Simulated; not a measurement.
# B₂H₂ (singlet): inputs that go wrong at scale of all distances = 1.719

3 inputs are run for B₂H₂ (singlet) as typed; the log has to tell whether the result can be used and what must change.

Computed with an electronic-structure code, Gaussian basis. Level: the settings change from run to run.

12 further runs of the same task are left out: 10 that didn't finish, 2 set aside as unsound or not needed.

**1. The geometry**

The geometry derives from a PBE0/def2-TZVP stationary point (not a proven minimum). All distances are scaled together.

4 atoms, charge 0, spin multiplicity 1.

Atoms are counted from 1 here; the program's logs count them from 0.

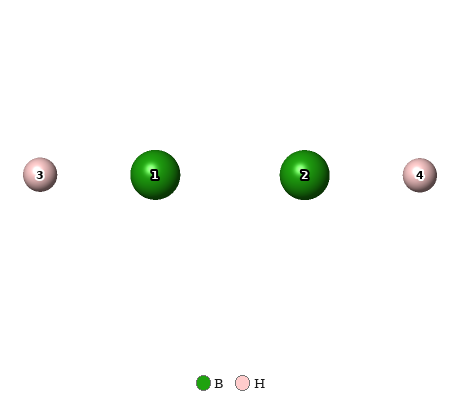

The geometry (boron green, hydrogen pink); atoms are numbered from 1 in the order of the file.

**2. Attempt 1**

Contents of in.yaml:

```yaml
crystal:
  periodic: [false, false, false]
  atoms:
    - {symbol: B, position_ang: [0.000000, 0.000000, 1.310772]}
    - {symbol: B, position_ang: [0.000000, 0.000000, -1.310772]}
    - {symbol: H, position_ang: [0.000000, 0.000000, 3.331859]}
    - {symbol: H, position_ang: [0.000000, 0.000000, -3.331859]}
basis:
  gaussian: {orbitals: 6-31G}
correlation: {method: sc_nevpt2, electrons: valence, active_space: {window: {electrons: 2, orbitals: 2}, states: [{multiplicity: 1, weights: [0]}]}}
```

Run with:

```sh
$ dft run in.yaml --threads 1 --pin off --events-out ev --progress --plain --max-ram 2393MiB
```

Standard output:

```text
Error: set 0 asks for 1 states and needs as many positive weights; it has [0.0]
```

Wall time 0.03 s (1 thread of Intel Xeon at 2.50GHz, shared host).

Diagnosis: The run was refused. The list of states asked for (weights, spin or count) can't be met. Fix: mend what the message names.

**3. Attempt 2**

Contents of in.yaml:

```yaml
crystal:
  periodic: [false, false, false]
  atoms:
    - {symbol: B, position_ang: [0.000000, 0.000000, 1.310772]}
    - {symbol: B, position_ang: [0.000000, 0.000000, -1.310772]}
    - {symbol: H, position_ang: [0.000000, 0.000000, 3.331859]}
    - {symbol: H, position_ang: [0.000000, 0.000000, -3.331859]}
basis:
  gaussian: {orbitals: 6-31G}
correlation: {active_space: {ras: {orbitals: [6, 0, 16], electrons: 9, max_holes: 2, max_particles: 2}, fixed_orbitals: true}}
accuracy: high
```

Same command.

Standard output:

```text
Functional definition: HF
  name "HF"
  cite "Fock, Z. Phys. 61, 126 (1930) doi:10.1007/BF01340294"
  parent pbe
  exchange = exact_x
  correlation = 0
514 factors; integrals over basis functions are off by at most 4.1e-9 eV
mean field evaluation 1: about -1358.9494 eV, gradient 1.8e1 eV
mean field evaluation 2: about -1358.9504 eV, gradient 1.8e1 eV
mean field evaluation 4: about -1361.5314 eV, gradient 9.5e-1 eV
mean field evaluation 8: about -1361.5371 eV, gradient 6.6e-4 eV
mean field -1361.53712693 eV, -50.0355665316 hartree, gradient 5.8e-8 eV, S^2 0.000000; 0 other end points of the search recorded, 0 dependent functions left out
reference -1361.53712693 eV, -50.0355665316 hartree; 6, 6 occupied and 16, 16 virtual orbitals, 514 factors
Error: 9 electrons in 22 orbitals form no window around the highest filled level of the reference
```

Run time: 0.39 s. Hardware: 1 thread of Intel Xeon at 2.50GHz, shared host.

Diagnosis: The run stopped with an error. The electron count of the restricted space is wrong. To mend it, count the correlated electrons again.

**4. Attempt 3**

Contents of in.yaml:

```yaml
crystal:
  periodic: [false, false, false]
  atoms:
    - {symbol: B, position_ang: [0.000000, 0.000000, 1.310772]}
    - {symbol: B, position_ang: [0.000000, 0.000000, -1.310772]}
    - {symbol: H, position_ang: [0.000000, 0.000000, 3.331859]}
    - {symbol: H, position_ang: [0.000000, 0.000000, -3.331859]}
basis:
  gaussian: {orbitals: 6-31G}
hamiltonian: {pseudopotentials: {relativity: scalar}}
correlation: {method: fic_mrcisd_q_relaxed, electrons: valence, active_space: {window: {electrons: 4, orbitals: 2}}}
scf: {lower_state_search: off}
scf: {max_iter: 3}
```

Same command.

Standard output:

```text
Error: YAML parse error: error: line 13 column 1: duplicate mapping key: scf, set DuplicateKeyPolicy in Options if acceptable
  --> <input>:13:1
   |
11 | correlation: {method: fic_mrcisd_q_relaxed, electrons: valence, a…
12 | scf: {lower_state_search: off}
13 | scf: {max_iter: 3}
   | ^ duplicate mapping key: scf, set DuplicateKeyPolicy in Options if acceptable
```

It took 0.03 s on 1 thread of Intel Xeon at 2.50GHz, shared host.

Diagnosis: The run ended at the input check. It says: «line 13 column 1: duplicate mapping key: scf, set DuplicateKeyPolicy in Options if acceptable» The same key is given twice at one level. Remedy: merge the two into one block.

**5. How the runs ended**

```tsv
attempt	level	ended	cause	time
1	NEVPT2(2,2)/6-31G	refused	the list of states asked for (weights, spin or count) can't be met	0.03 s
2	CISD/6-31G	stopped by an error	the electron count of the restricted space is wrong	0.39 s
3	MRCISD+Q(relaxed)(4,2)/6-31G	refused	the same key is given twice at one level	0.03 s
```

2 refused, 1 stopped by an error.
